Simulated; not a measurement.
# CH₉BOSi₂: inputs that go wrong

Aim: try 3 inputs for CH₉BOSi₂ as typed, read how each ends, and find what has to change.

Computed with an electronic-structure code, Gaussian basis. Level: the settings change from run to run.

## 1. The molecule

The geometry comes from an earlier relaxation with PBE0-D4 in a triple-zeta def2 set; it is a stationary point, not always the lowest conformer.

14 atoms, charge 0, spin multiplicity 1.

Atoms are counted from 1 here; the program's logs count them from 0.

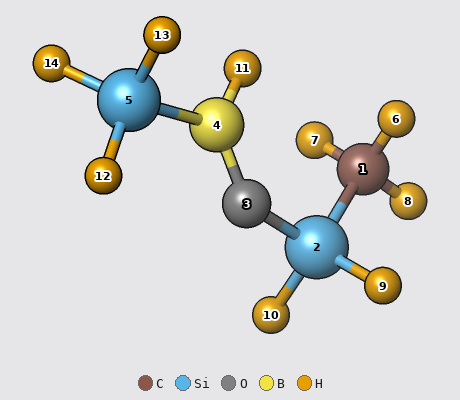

The geometry (carbon brown, silicon blue, oxygen grey, boron yellow, hydrogen amber); atoms are numbered from 1 in the order of the file.

## 2. Try 1

Input file in.yaml:

```yaml
crystal:
  periodic: [false, false, false]
  atoms:
    - {symbol: C, position_ang: [-2.168530, 0.607079, 1.036734]}
    - {symbol: Si, position_ang: [-1.012452, 1.457809, -0.141703]}
    - {symbol: O, position_ang: [0.329823, 0.533963, -0.493773]}
    - {symbol: B, position_ang: [0.759853, -0.680744, -0.110253]}
    - {symbol: Si, position_ang: [2.511870, -1.429186, -0.815483]}
    - {symbol: H, position_ang: [-1.683101, 0.393974, 1.991504]}
    - {symbol: H, position_ang: [-2.540924, -0.333280, 0.624764]}
    - {symbol: H, position_ang: [-3.027627, 1.255783, 1.230718]}
    - {symbol: H, position_ang: [-0.503118, 2.728400, 0.431463]}
    - {symbol: H, position_ang: [-1.677861, 1.733691, -1.439150]}
    - {symbol: H, position_ang: [0.090346, -1.327519, 0.662361]}
    - {symbol: H, position_ang: [3.220831, -0.516447, -1.754168]}
    - {symbol: H, position_ang: [3.426490, -1.731095, 0.324467]}
    - {symbol: H, position_ang: [2.261502, -2.721529, -1.518582]}
basis:
  gaussian: {orbitals: x2c-TZVPPall, point_charges: [{charge: 2.00, position_ang: [5.941, -0.019, -0.118]}]}
total_charge: 1
magnetization: {spin_polarized: true, initial_magnetization: 1}
hamiltonian: {xc: {name: r2SCAN50}}
kpoints: {mp_grid: {grid: [2, 2, 2]}}
```

On the command line:

```
dft run in.yaml --threads 4 --pin off --events-out ev --progress --plain --max-ram 10444MiB
```

Log:

```text
Error: invalid value for `basis.gaussian`: such a run doesn't read kpoints; remove what it names
```

Run time: 0.05 s. Hardware: 4 threads of Arm Neoverse V2, shared host.

**Diagnosis.** Refused before any calculation. The input holds a key that doesn't belong there. It also asks for charge 1 and multiplicity 2, another species or state than the molecule above. To mend it, remove the key, or spell it as the input reference has it, and remove the point charge, and set charge and spin to those of the species named.

## 3. Try 2

Input file in.yaml:

```yaml
crystal:
  periodic: [false, false, false]
  atoms:
    - {symbol: C, position_ang: [-2.168530, 0.607079, 1.036734]}
    - {symbol: Si, position_ang: [-1.012452, 1.457809, -0.141703]}
    - {symbol: O, position_ang: [0.329823, 0.533963, -0.493773]}
    - {symbol: B, position_ang: [0.759853, -0.680744, -0.110253]}
    - {symbol: Si, position_ang: [2.511870, -1.429186, -0.815483]}
    - {symbol: H, position_ang: [-1.683101, 0.393974, 1.991504]}
    - {symbol: H, position_ang: [-2.540924, -0.333280, 0.624764]}
    - {symbol: H, position_ang: [-3.027627, 1.255783, 1.230718]}
    - {symbol: H, position_ang: [-0.503118, 2.728400, 0.431463]}
    - {symbol: H, position_ang: [-1.677861, 1.733691, -1.439150]}
    - {symbol: H, position_ang: [0.090346, -1.327519, 0.662361]}
    - {symbol: H, position_ang: [3.220831, -0.516447, -1.754168]}
    - {symbol: H, position_ang: [3.426490, -1.731095, 0.324467]}
    - {symbol: H, position_ang: [2.261502, -2.721529, -1.518582]}
basis:
  gaussian: {orbitals: pcseg-2}
magnetization: {spin_polarized: true, initial_magnetization: 8}
hamiltonian: {xc: {name: PBEsol}, dispersion: d4}
```

Same command.

Log:

```text
Functional definition: PBEsol
  name "PBEsol"
  cite "Perdew et al., Phys. Rev. Lett. 100, 136406 (2008) doi:10.1103/PhysRevLett.100.136406"
  cite "Perdew, Burke & Ernzerhof, Phys. Rev. Lett. 77, 3865 (1996) doi:10.1103/PhysRevLett.77.3865"
  parent pbesol
  exchange = pbesol_x
  correlation = pbesol_c
1476 factors; their error is unknown
mean field evaluation 1: about -19554.2066 eV, gradient 6.9e1 eV
mean field evaluation 2: about -18872.1836 eV, gradient 2.6e2 eV
mean field evaluation 4: about -19566.1392 eV, gradient 4.0e1 eV
mean field evaluation 8: about -19566.1456 eV, gradient 4.0e1 eV
mean field evaluation 16: about -19582.0841 eV, gradient 2.9e-1 eV
mean field evaluation 32: about -19582.0861 eV, gradient 2.0e-5 eV
mean field evaluation 64: about -19581.9861 eV, gradient 7.2e-1 eV
mean field evaluation 96: about -19581.2797 eV, gradient 2.5e0 eV
mean field evaluation 128: about -19582.0248 eV, gradient 5.5e-3 eV
mean field -19582.08607592 eV, -719.6283900753 hartree, gradient 4.6e-6 eV, S^2 20.006032; 10 other end points of the search recorded, 0 dependent functions left out
reference -19582.08614815 eV, -719.6283927297 hartree; 32, 24 occupied and 252, 260 virtual orbitals, 1476 factors
Total energy: -19582.18724964 eV, -719.6321081411 hartree
```

It took 36 s on 4 threads of Arm Neoverse V2, shared host; peak memory 1 GiB.

**Diagnosis.** It ended without an error, which proves nothing about the input. The spin is set far too high for this molecule. It asks for 8 unpaired electrons; the ground state has 0. Its energy belongs to an excited spin state, not the ground state. Fix: set initial_magnetization back to that of the ground state.

## 4. Try 3

Input file in.yaml:

```yaml
crystal:
  periodic: [false, false, false]
  atoms:
    - {symbol: C, position_ang: [-4.770766, 1.335575, 2.280816]}
    - {symbol: Si, position_ang: [-2.227395, 3.207180, -0.311746]}
    - {symbol: O, position_ang: [0.725610, 1.174719, -1.086300]}
    - {symbol: B, position_ang: [1.671676, -1.497636, -0.242556]}
    - {symbol: Si, position_ang: [5.526113, -3.144209, -1.794062]}
    - {symbol: H, position_ang: [-3.702823, 0.866743, 4.381310]}
    - {symbol: H, position_ang: [-5.590034, -0.733215, 1.374480]}
    - {symbol: H, position_ang: [-6.660778, 2.762722, 2.707580]}
    - {symbol: H, position_ang: [-1.106860, 6.002480, 0.949218]}
    - {symbol: H, position_ang: [-3.691293, 3.814120, -3.166129]}
    - {symbol: H, position_ang: [0.198761, -2.920543, 1.457193]}
    - {symbol: H, position_ang: [7.085828, -1.136183, -3.859170]}
    - {symbol: H, position_ang: [7.538278, -3.808410, 0.713828]}
    - {symbol: H, position_ang: [4.975304, -5.987363, -3.340881]}
basis:
  gaussian: {orbitals: ANO-RCC-VTZP}
hamiltonian: {xc: {name: wB97X}}
accuracy: high
output: {forces: true}
```

Launched as before.

Log:

```text
Functional definition: wB97X
  name "wB97X"
  cite "Chai & Head-Gordon, J. Chem. Phys. 128, 084106 (2008) doi:10.1063/1.2834918"
  cite "Becke, J. Chem. Phys. 107, 8554 (1997) doi:10.1063/1.475007"
  parameter omega = 0.3/bohr
  parameter cx = 0.157706
  parameter cx1 = 0.726479
  parameter cx2 = 1.04760
  parameter cx3 = -5.70635
  parameter cx4 = 13.2794
  parameter css1 = -4.33879
  parameter css2 = 18.2308
  parameter css3 = -31.7430
  parameter css4 = 17.2901
  parameter cos1 = 2.37031
  parameter cos2 = -11.3995
  parameter cos3 = 6.58405
  parameter cos4 = -3.78132
  # The coefficients of nought are those of the uniform gas.
  exchange = spin_sum(e_x_unif_sr(omega)*poly(b97_u_x, 1 - cx, cx1, cx2, cx3, cx4)) + cx*exact_x_sr(omega)
      + exact_x_lr(omega)
  correlation = spin_sum(e_c_pw_same_spin*poly(b97_u_same, 1, css1, css2, css3, css4))
      + integral(e_c_pw_opposite_spin*poly(b97_u_opposite, 1, cos1, cos2, cos3, cos4))
5155 factors; integrals over basis functions are off by at most 3.4e-9 eV
1440 factors; integrals over basis functions are off by at most 1.8e-9 eV
mean field evaluation 1: about -19596.5683 eV, gradient 9.4e1 eV
mean field evaluation 2: about -18900.2211 eV, gradient 1.9e2 eV
mean field evaluation 4: about -19612.0346 eV, gradient 6.7e1 eV
mean field evaluation 8: about -19612.0663 eV, gradient 6.7e1 eV
mean field evaluation 16: about -19638.0383 eV, gradient 2.4e-1 eV
mean field evaluation 32: about -19638.3170 eV, gradient 1.4e0 eV
Error: SIGTERM received: run cancelled behind 41 evaluations of the mean field
```

Wall time 91 s (4 threads of Arm Neoverse V2, shared host).

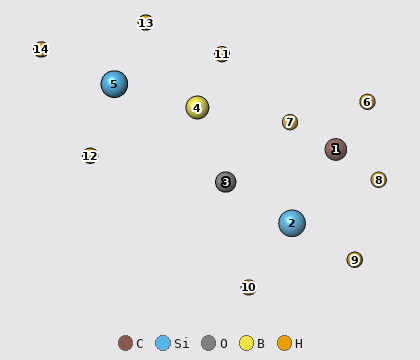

The geometry of this input.

**Diagnosis.** Time ran out. The geometry is stretched to more than twice its size. The shortest distance is 2.40 Å (C1–H6), against 1.09 Å in the relaxed molecule. Cure: use the relaxed coordinates.

## 5. How the tries ended

| try | level | ended | cause | time |
| --- | --- | --- | --- | --- |
| 1 | r2SCAN50/x2c-TZVPPall | refused | the input holds a key that doesn't belong there | 0.05 s |
| 2 | PBEsol/pcseg-2 | converged | the spin is set far too high for this molecule | 36 s |
| 3 | wB97X/ANO-RCC-VTZP | timeout | the geometry is stretched to more than twice its size | 91 s |

In words: 1 refused, 1 converged, 1 timeout. A refusal costs next to no computing time. The dangerous case is the input that converges on a wrong geometry, charge, spin, basis or grid: often only a look at the input shows it.
